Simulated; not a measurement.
# ZrBrF2: a trial structure relaxed, part 3 of 4

Where does this trial cell of ZrBrF2 go when cell and atoms are let free?

DFT PBE, scalar-relativistic, plane waves, PAW. The steps go on from the part before.

## (5) Relaxation on the finer mesh

The end of the coarse run is made exact in the group found at a tolerance of 0.06 Å and reduced to its primitive cell.

Contents of input.yaml:

```yaml
crystal:
  lattice:
    - [4.1119248928, 0.0, 0.0]
    - [0.0, 4.1119248928, 0.0]
    - [0.0, 0.0, 4.8267043606]
  atoms:
    - { symbol: Zr, position: [0.0, 0.0, 0.0], spin: 0.39 }
    - { symbol: Br, position: [0.5, 0.5, 0.5] }
    - { symbol: F, position: [0.0, 0.5, 0.0] }
    - { symbol: F, position: [0.5, 0.0, 0.0] }
basis:
  ecutwfc: 420
kpoints:
  mp_grid: { grid: [12, 12, 10] }
hamiltonian:
  xc: pbe
scf:
  occupations: { method: gaussian, width: 0.1 }
output:
  forces: true
  stress: true
  eigenvalues: true
  populations: true
magnetization:
  spin_polarized: true
relax:
  adjacent_minimum: "off"
  f_tol: 0.01
  max_steps: 80
  cell: { stress_tol: 0.05 }
```

Launch:

```console
$ dft run input.yaml --threads 1 --pin off --max-ram 2560MiB --backend cpu --events-out ev --progress --plain --runs-dir out
```

The log of the run:

```text
Warning: RAYON_NUM_THREADS=1 ignored (pool sized by the plan → 1); use --threads N
Engine: dft, aarch64-unknown-linux-gnu
Pseudopotentials: kind: paw
Pseudopotential: Zr, paw, valence charge 12, recommended cutoff 420 eV (normal), Zr.paw
Pseudopotential: Br, paw, valence charge 7, recommended cutoff 420 eV (normal), Br.paw
Pseudopotential: F, paw, valence charge 7, recommended cutoff 420 eV (normal), F.paw
Functional definition: PBE
  parameter kappa = 0.804
  parameter beta = 0.06672455060314922
  exchange = pbe_x(kappa = kappa, mu = beta*pi^2/3)
  correlation = pbe_c(beta = beta)
Crystal: 4 atoms, lattice volume = 81.610 Å³
Basis set: ecut = 420 eV, 1593 PW (Γ), exchange–correlation on 60×60×72 points (8 copies of the dense FFT grid, shifted against one another)
Bands: 21, of which v1, the nominal top of the filled ones, is band 17 counted from 1 (16 counted from 0)
Symmetry: 16 space group operations
Space group: P4/mmm (ITA 123), of the structure as read, at distance tolerance 4.3e-5 Å
Magnetic group: BNS 123.339 (UNI 999), of the structure as read, at distance tolerance 4.3e-5 Å
k-points: 168 of 1440
Non-local potential: Zr, projectors of the file, l = 0: 3, l = 1: 2, l = 2: 2, l = 3: 2
Non-local potential: Br, projectors of the file, l = 0: 2, l = 1: 2, l = 2: 2
Non-local potential: F, projectors of the file, l = 0: 2, l = 1: 2, l = 2: 1
PAW form: soft (Blöchl's): semilocal exchange-correlation on the pseudo side does not see the compensation charge
PAW one-centre angular grid: Zr, 590 points (default); XC on 64 Gauss nodes
PAW one-centre angular grid: Br, 110 points (default); XC on 64 Gauss nodes
PAW one-centre angular grid: F, 110 points (default); XC on 64 Gauss nodes
Initial density: superposition of atomic densities (chi_scale 0.1, normalization cell, long waves kept (reshape's long-wave potential 0.03 eV rms))
Starting moments: Σ|m| = 0.39 μB on 1 of 4 sites
Initial wavefunctions: pseudopotential atomic-orbital guess
Functional: x = pbe(κ = 0.804, μ = 0.2195149727645171), c = pbe(β = 0.06672455060314922)
SCF iter   1: F=—  HF=-8589.406566 eV  |F-HF|=—  |Δ(HF+E_count)|=         —  Δρ=5.97e-2 (↑5.97e-2 ↓5.67e-2)  dr2=1.05e1  dr2_m=9.33e-3  M=0.460 μB ∫|m|=0.492 μB  β_m=0.30  ethr=3.10e-3  ⟨swp⟩=5.6  Hψ=32143  notcnv=0
Mixer restart at iter 1: flushing history
preconditioner: auto → Kerker (q_TF=auto, 2.346 Å⁻¹)  [metal: Δε(μ)=0.001 eV  Ē_g=6.825 eV  σ=0.100 eV  W_gap=0.01  n_scr=18 (ndim 8)  ℏωp=18.8 eV  f_vac=0.000  D(μ)=4.53/eV (n_scr^D=40)]
spin=Collinear: Kerker preconditioning applied to the charge; magnetization (m = ρ↑ − ρ↓) channel mixes plain (no charge-response kernel on spin).
SCF iter   2: F=—  HF=-8587.541495 eV  |F-HF|=—  |Δ(HF+E_count)|=    1.87e0  Δρ=2.21e-2 (↑2.21e-2 ↓1.89e-2)  dr2=1.95e0  dr2_m=8.42e-3  M=0.545 μB ∫|m|=0.563 μB  β_m=0.38  ethr=3.10e-3  ⟨swp⟩=2.7  Hψ=15804  notcnv=0  defer=10
SCF iter   3: F=—  HF=-8587.146997 eV  |F-HF|=—  |Δ(HF+E_count)|=   3.94e-1  Δρ=1.10e-2 (↑1.10e-2 ↓8.10e-3)  dr2=4.40e-1  dr2_m=8.03e-3  M=0.680 μB ∫|m|=0.692 μB  β_m=0.69  ethr=3.10e-3  ⟨swp⟩=2.5  Hψ=15145  notcnv=0  defer=17
SCF iter   4: F=—  HF=-8587.117068 eV  |F-HF|=—  |Δ(HF+E_count)|=   2.99e-2  Δρ=3.69e-3 (↑3.62e-3 ↓3.69e-3)  dr2=5.91e-2  dr2_m=3.75e-3  M=0.914 μB ∫|m|=0.938 μB  β_m=0.84  ethr=1.33e-3  ⟨swp⟩=2.6  Hψ=15671  notcnv=0  defer=17
SCF iter   5: F=—  HF=-8587.128653 eV  |F-HF|=—  |Δ(HF+E_count)|=         —  Δρ=2.09e-3 (↑2.09e-3 ↓1.27e-3)  dr2=1.33e-2  dr2_m=9.29e-4  M=0.995 μB ∫|m|=1.033 μB  β_m=0.84  ethr=1.79e-4  ⟨swp⟩=2.3  Hψ=14082  notcnv=0  defer=67
Mixer restart at iter 5: flushing history
SCF iter   6: F=—  HF=-8587.128769 eV  |F-HF|=—  |Δ(HF+E_count)|=   1.17e-4  Δρ=1.24e-3 (↑1.24e-3 ↓9.40e-4)  dr2=6.07e-3  dr2_m=1.68e-4  M=0.998 μB ∫|m|=1.037 μB  β_m=0.92  ethr=4.02e-5  ⟨swp⟩=2.3  Hψ=11104  notcnv=0  defer=63
SCF iter   7: F=—  HF=-8587.128477 eV  |F-HF|=—  |Δ(HF+E_count)|=   2.93e-4  Δρ=1.19e-3 (↑1.19e-3 ↓1.14e-3)  dr2=4.44e-3  dr2_m=1.24e-5  M=0.998 μB ∫|m|=1.039 μB  β_m=0.80  ethr=1.84e-5  ⟨swp⟩=2.1  Hψ=10749  notcnv=0  defer=67
SCF iter   8: F=—  HF=-8587.127416 eV  |F-HF|=—  |Δ(HF+E_count)|=   1.06e-3  Δρ=5.05e-4 (↑5.05e-4 ↓2.31e-4)  dr2=2.06e-4  dr2_m=6.28e-5  M=0.999 μB ∫|m|=1.039 μB  β_m=0.90  ethr=1.35e-5  ⟨swp⟩=2.3  Hψ=11268  notcnv=0  defer=68
SCF iter   9: F=—  HF=-8587.127684 eV  |F-HF|=—  |Δ(HF+E_count)|=   2.68e-4  Δρ=3.43e-4 (↑3.43e-4 ↓7.12e-5)  dr2=7.69e-5  dr2_m=2.04e-5  M=0.998 μB ∫|m|=1.038 μB  β_m=0.95  ethr=6.24e-7  ⟨swp⟩=2.0  Hψ=12068  notcnv=0  defer=68
SCF iter  10: F=—  HF=-8587.128128 eV  |F-HF|=—  |Δ(HF+E_count)|=   4.45e-4  Δρ=1.66e-4 (↑1.66e-4 ↓3.90e-5)  dr2=1.98e-5  dr2_m=4.66e-6  M=0.998 μB ∫|m|=1.039 μB  β_m=0.98  ethr=2.33e-7  ⟨swp⟩=2.0  Hψ=12748  notcnv=0  defer=69
SCF iter  11: F=—  HF=-8587.128143 eV  |F-HF|=—  |Δ(HF+E_count)|=   1.50e-5  Δρ=4.43e-5 (↑4.43e-5 ↓2.10e-5)  dr2=2.84e-6  dr2_m=3.42e-7  M=0.998 μB ∫|m|=1.039 μB  β_m=0.99  ethr=6.01e-8  ⟨swp⟩=2.2  Hψ=12831  notcnv=0  defer=69
SCF iter  12: F=—  HF=-8587.128147 eV  |F-HF|=—  |Δ(HF+E_count)|=   4.13e-6  Δρ=8.88e-6 (↑8.88e-6 ↓6.90e-6)  dr2=2.77e-7  dr2_m=7.32e-9  M=0.998 μB ∫|m|=1.039 μB  β_m=0.99  ethr=8.61e-9  ⟨swp⟩=2.0  Hψ=12793  notcnv=0  defer=69
SCF iter  13: F=—  HF=-8587.128148 eV  |F-HF|=—  |Δ(HF+E_count)|=   3.03e-7  Δρ=1.86e-6 (↑1.86e-6 ↓1.60e-6)  dr2=1.11e-8  dr2_m=4.79e-10  M=0.998 μB ∫|m|=1.039 μB  β_m=1.00  ethr=8.39e-10  ⟨swp⟩=2.2  Hψ=10450  notcnv=0  defer=69
SCF iter  14: F=-8587.128148 eV  HF=-8587.128148 eV  |F-HF|=5.35e-10  |Δ(HF+E_count)|=   1.98e-8  Δρ=5.40e-7 (↑5.40e-7 ↓3.62e-7)  dr2=5.63e-10  dr2_m=2.68e-11  M=0.998 μB ∫|m|=1.039 μB  ethr=3.37e-11  ⟨swp⟩=3.6  Hψ=26138  notcnv=0
the search or the solves at the SCF's close seem to have found levels that the self-consistency loop had missed (the run counts 3). By its estimate they hold under 1e-12 electrons; where the run keeps them, the occupations were computed again with them
SCF 1 converged in 14 iterations: F = -8587.128148 eV  dr2 = 5.63e-10
relax step   1: F+E_penalty+E_count = -8587.12814781 eV  Δ(F+E_penalty+E_count) = +0.000e0 eV  max|allowed force component| = 8.064e-29 eV/Å  Δτ_max = 0.0000 Å  P = +0.762 GPa  Ω = 81.610 Å³  (14 SCF iters, dr2 threshold 1.00e-7 eV, accepted)
[... from here on, the SCF cycles and remarks between the steps are left out ...]
relax step   2: F+E_penalty+E_count = -8587.13031804 eV  Δ(F+E_penalty+E_count) = -2.170e-3 eV  max|allowed force component| = 8.628e-31 eV/Å  Δτ_max = 0.0000 Å  P = +0.080 GPa  Ω = 83.104 Å³  energy of the carried Pulay correction = -2.844e-3 eV  (7 SCF iters, dr2 threshold 4.00e-7 eV, accepted)
relax step   3: F+E_penalty+E_count = -8587.12982754 eV  Δ(F+E_penalty+E_count) = +4.905e-4 eV  max|allowed force component| = 4.943e-30 eV/Å  Δτ_max = 0.0000 Å  P = -0.021 GPa  Ω = 83.562 Å³  energy of the carried Pulay correction = -3.724e-3 eV  (9 SCF iters, dr2 threshold 1.58e-7 eV, accepted)
relax step   4: F+E_penalty+E_count = -8587.13459326 eV  Δ(F+E_penalty+E_count) = -4.766e-3 eV  max|allowed force component| = 3.796e-30 eV/Å  Δτ_max = 0.0000 Å  P = +0.090 GPa  Ω = 83.562 Å³  stress off target by 2.03e-1 GPa  SCF on the basis re-selected at this cell (its energy is not comparable with the rows above)  (7 SCF iters)
relax step   5: F+E_penalty+E_count = -8587.13413121 eV  Δ(F+E_penalty+E_count) = +4.621e-4 eV  max|allowed force component| = 1.750e-30 eV/Å  Δτ_max = 0.0000 Å  P = +0.022 GPa  Ω = 83.949 Å³  energy of the carried Pulay correction = -7.468e-4 eV  (9 SCF iters, dr2 threshold 1.03e-7 eV, accepted)
relax step   6: F+E_penalty+E_count = -8587.13489547 eV  Δ(F+E_penalty+E_count) = -7.643e-4 eV  max|allowed force component| = 2.588e-30 eV/Å  Δτ_max = 0.0000 Å  P = +0.030 GPa  Ω = 83.949 Å³  stress off target by 5.15e-2 GPa  SCF on the basis re-selected at this cell (its energy is not comparable with the rows above)  (6 SCF iters)
relax step   7: F+E_penalty+E_count = -8587.13468950 eV  Δ(F+E_penalty+E_count) = +2.060e-4 eV  max|allowed force component| = 4.561e-30 eV/Å  Δτ_max = 0.0000 Å  P = +0.003 GPa  Ω = 84.068 Å³  energy of the carried Pulay correction = -2.253e-4 eV  (6 SCF iters, dr2 threshold 6.62e-9 eV, accepted)
relax step   8: F+E_penalty+E_count = -8587.13491062 eV  Δ(F+E_penalty+E_count) = -2.211e-4 eV  max|allowed force component| = 6.496e-30 eV/Å  Δτ_max = 0.0000 Å  P = +0.005 GPa  Ω = 84.068 Å³  stress off target by 7.34e-3 GPa  SCF on the basis re-selected at this cell (its energy is not comparable with the rows above)  (8 SCF iters)
basis re-selected at this cell: Δ(F+E_penalty+E_count) = -2.211e-4 eV, ΔP = +0.001 GPa vs the last step (what re-selecting the basis moved, of the pressure what is left beyond the Pulay correction that the steps carried, after the strain that the cell walked since its last selection, with what the two solves' SCF thresholds leave and, on support functions, any second-order correction that the steps lacked; it is no measure of the basis error at this ecutwfc). This SCF's stress stands 7.34e-3 GPa from its target on what of the cell is left free (relax.cell.stress_tol is 5.00e-2 GPa) and its largest allowed force component is 6.50e-30 eV/Å (relax.f_tol is 1.00e-2 eV/Å): within both
SCF converged after 8 iterations
Magnetization: 0.9998 μB (16.9999 up, 16.0001 down)
Absolute magnetization: 1.0419 μB (∫|ρ↑−ρ↓|, with the PAW one-centre terms)
Spin contamination: 0.0083 ħ² per cell (⟨S²⟩ above its minimum at these occupations)
Per-site moments (μB) at R_I (Å): [(0.3631725826931789, 0.8493850884424574), (0.008042975453318685, 1.329162899534126), (-0.0056616501980808155, 0.8493850884424574), (-0.0056616501980809465, 0.8493850884424574)]
Free energy (F): -8587.134911 eV
Harris-Foulkes:  -8587.134911 eV  (|F-HF|=9.09e-12)
Internal energy: -8587.114030 eV  (E = F + TS)
E sigma→0 (E₀):  -8587.124470 eV
Entropy (-TS):   -0.020881 eV (-5.220 meV/atom)
Fermi energy:    6.308996 eV
--- Per-component energies (eV) ---
  E_band       = -310.495763
  E_kinetic    = 875.347353
  E_local      = -2808.343455  (includes V_loc(G=0)·N_el)
  E_nonlocal   = 295.677477
  E_hartree    = 1022.993619
  E_xc         = -583.366476
  E_vxc        = -495.776152  (∫ρ·V_xc dr)
  E_paw        = -5601.319221  (= ΣΔE_a)
  E_vpaw       = -223.392446  (= ΣTr[D̂ρ^β])
  E_aug_tail   = 0.004178  (compensation charges beyond the density's cutoff)
  E_ewald      = -1788.107506
  E_smearing   = -0.020881  (= −TS)
  E_closure    = -0.000000  (closes the sum)
  Σ components = -8587.134911   (vs F -8587.134911, Δ=0.00e0)
--- Forces (eV/Å), atoms counted from 1 ---
  atom   1  Zr    -0.00000000    -0.00000000     0.00000000
  atom   2  Br    -0.00000000    -0.00000000     0.00000000
  atom   3  F     -0.00000000    -0.00000000     0.00000000
  atom   4  F     -0.00000000     0.00000000     0.00000000
  max |Σ_I F_I| component: 1.19e-29 eV/Å
--- Stress (GPa, compression-positive) ---
        0.003294       0.000000      -0.000000
        0.000000       0.003294       0.000000
       -0.000000       0.000000       0.007344
  P = ⅓ Tr σ = 0.0046 GPa (0.046 kbar)
--- Band table (eV; the first three rows and the last of 336) ---
  k-point 0 ↑: bands = ["-45.3522", "-23.5063", "-23.5063", "-23.2730", "-19.9324", "-19.9027", "-7.8888", "-1.2673", "-1.2673", "-1.1237", "-0.6520", "-0.6520", "-0.5976", "4.3937", "4.6231", "4.6231", "5.1208", "6.1024", "6.1024", "6.2066", "8.7978"]
  k-point 1 ↑: bands = ["-45.3521", "-23.5063", "-23.5063", "-23.2733", "-19.9322", "-19.9027", "-7.8917", "-1.2660", "-1.2660", "-1.0998", "-0.6504", "-0.6504", "-0.5995", "4.2402", "4.5755", "4.5755", "5.2689", "6.1553", "6.1553", "6.2079", "8.8005"]
  k-point 2 ↑: bands = ["-45.3521", "-23.5063", "-23.5063", "-23.2739", "-19.9318", "-19.9026", "-7.8995", "-1.2633", "-1.2633", "-1.0347", "-0.6466", "-0.6466", "-0.6056", "3.9404", "4.4636", "4.4636", "5.5782", "6.2116", "6.2808", "6.2808", "8.8076"]
  k-point 167 ↓: bands = ["-44.8769", "-23.8984", "-23.8984", "-22.4537", "-18.4692", "-18.4692", "-7.6760", "-3.6081", "-3.1952", "-2.3468", "-1.3175", "-1.3175", "-0.0545", "3.8385", "3.8385", "4.4752", "7.9818", "8.3181", "8.3181", "8.8458", "9.7761"]
--- Relaxed structure (5 steps of the walk, 5 accepted, 3 SCFs on fresh bases) ---
  F+E_penalty+E_count = -8587.13491062 eV   max|allowed force component| = 6.496e-30 eV/Å   (the final SCF, on the basis selected at the relaxed cell)
  cell:  # Å, volume = 84.0681 Å³
    - [4.1182307318422176, 7.417063852723989e-34, -4.505866290529823e-33]
    - [7.417063852723989e-34, 4.1182307318422176, -8.215824575325034e-34]
    - [-4.6461923674701265e-33, -9.643988481667723e-34, 4.956894635061437]
  atoms:
    - { symbol: Zr, position: [-1.6522123947091508e-34, 5.765194709112664e-36, -3.124158295717052e-38] }
    - { symbol: Br, position: [0.5, 0.5, 0.5000000000000001] }
    - { symbol: F, position: [-2.463792148860527e-34, 0.5, -4.296193320174418e-38] }
    - { symbol: F, position: [0.5, 5.868824204612235e-36, 1.579203036210788e-38] }
--- Löwdin populations: 4 sites ---
  site symbol       q [e]    m [muB]
     0     Zr     10.6082     1.0073
     1     Br      7.5326     0.0001
     2      F      7.3783    -0.0093
     3      F      7.3783    -0.0093
  spilling = 0.003108 (of n_electrons = 33.000000)
```

Run time: 11 min. Hardware: 1 thread of Arm Neoverse N1, shared host; peak memory 0.71 GiB.

Relaxation path:

```csv
step,E - E(step 1) (eV/cell),largest force component (eV/Å),pressure (GPa),volume (Å³)
1,0.0000,0.0000,0.76,81.61
2,-0.0022,0.0000,0.08,83.10
3,-0.0017,0.0000,-0.02,83.56
4,-0.0064,0.0000,0.09,83.56
5,-0.0060,0.0000,0.02,83.95
6,-0.0067,0.0000,0.03,83.95
7,-0.0065,0.0000,0.00,84.07
8,-0.0068,0.0000,0.00,84.07
```

Step 1 is the start. Steps 4, 6, 8 each repeat the geometry before them on a plane-wave basis chosen anew, so the energy can jump there without any move.

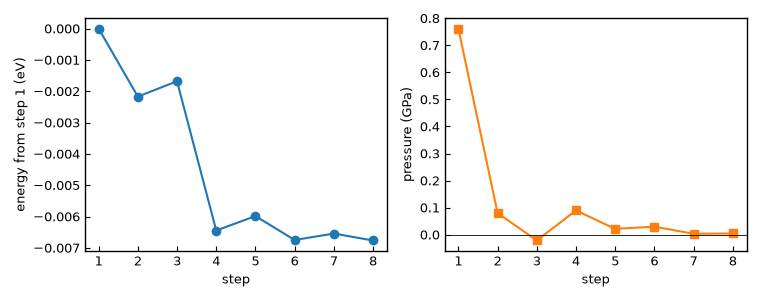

Energy and pressure along the relaxation.

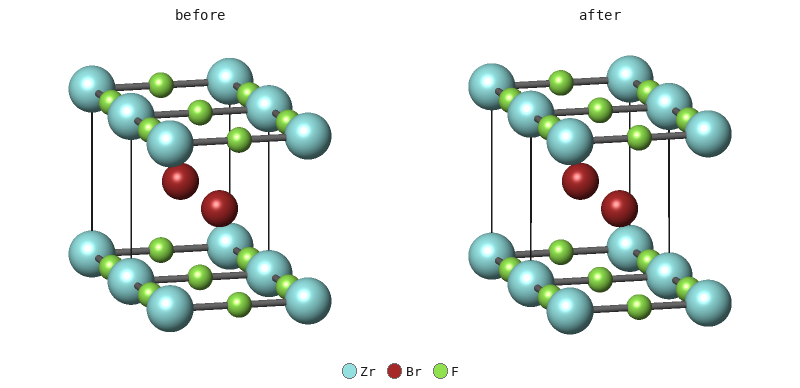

Before and after, at one scale.

|  | before | after | change |
| --- | --- | --- | --- |
| a (Å) | 4.112 | 4.118 | +0.2 % |
| b (Å) | 4.112 | 4.118 | +0.2 % |
| c (Å) | 4.827 | 4.957 | +2.7 % |
| volume (Å³/atom) | 20.40 | 21.02 | +3.0 % |
| shortest distance (Å) | 2.056 | 2.059 | +0.2 % |
| space group (0.01 Å) | P4/mmm | P4/mmm | same |

The run keeps the 16 symmetry operations of the start, so it could not have lowered the symmetry.

Site by site:

| atom | moment in the atom's sphere (μB) | Löwdin electrons |
| --- | --- | --- |
| Zr1 | 0.36 | 10.61 |
| Br2 | 0.01 | 7.53 |
| F3 | -0.01 | 7.38 |
| F4 | -0.01 | 7.38 |

[end of part 3 of 4]
